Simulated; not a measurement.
# Monolayer SrIF as photoemission might map it

A single sheet of SrIF, cut from the crystal (space group P4/nmm), with relaxed atoms (a = 4.128 Å in the plane). On the left, the states along lines of the zone; on the right, cuts at fixed wave vector, each scaled to its own maximum. Calculated with the PBEsol functional (a plane-wave cutoff of 420 eV and 6 × 6 × 1 k-points). Zero is the highest filled state on the path.

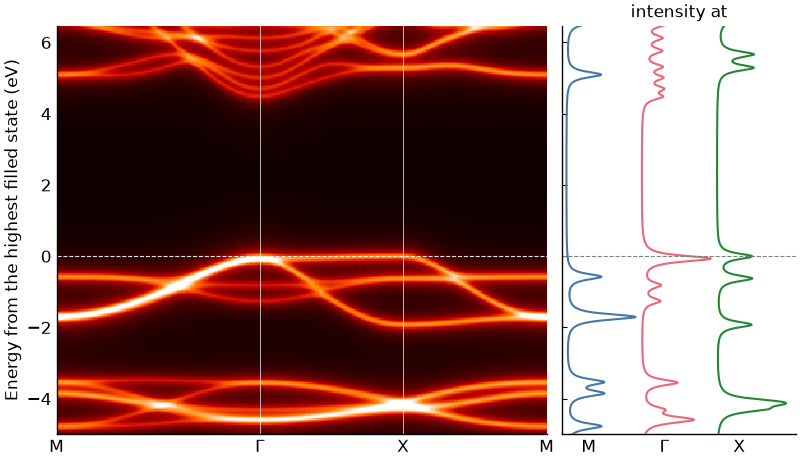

The highest filled state on the path lies at X, the lowest empty one at Γ: an indirect gap of 4.48 eV, with 4.53 eV for the smallest vertical step, at Γ. The two differ so little that spin–orbit coupling, another lattice constant or another functional could make the gap direct. Read downwards, the filled peaks at Γ begin at −0.07, −0.82 and −1.26 eV.

For this picture levels are drawn 200 meV wide (full width at half height), and joined by number between the computed points, so a crossing can look like a narrow gap; bright means much weight. No photoemission matrix elements are included. Photoemission itself sees only the part below zero. Whether SrIF takes this crystal structure at room conditions isn't tested here. Gaps from this functional are too small as a rule. Spin–orbit coupling is left out; a second run with it takes the gap on the mesh from 4.48 to 4.20 eV.

Cost of the run (SCF, states at listed k-points, fields at the nuclei and DOS, PBEsol, SrIF, 6 atoms, k-mesh 6×6×1, cutoff 420 eV): 30 s of wall time on 2 threads of Arm Neoverse V1, shared host.
